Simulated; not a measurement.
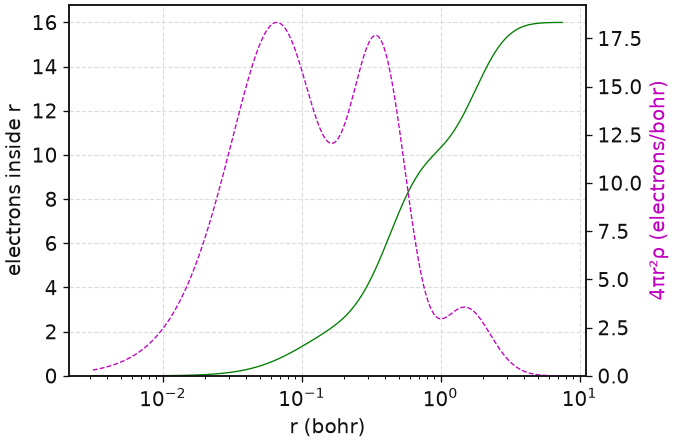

System: atomic sulfur (S), configuration [Ne] 3s2 3p4 (high spin). Computed with the in-house radial solver: non-relativistic Kohn-Sham, PBE, spin-polarised, spherical densities, point nucleus.

The plot shows the number of electrons inside radius r (solid) and the radial density 4πr²ρ (dashed).

Q: What does the plot show?

Answer: The count levels off at 16 electrons. Half of them lie within 0.551 bohr, 90 % within 2.33 bohr and 99 % within 4.02 bohr. The radial density has minima at 0.165 and 1.01 bohr, where the count stands at 2.2 and 10.3; these part the shells that the density resolves.

The run behind this took 0.13 s on one thread (processor not recorded).
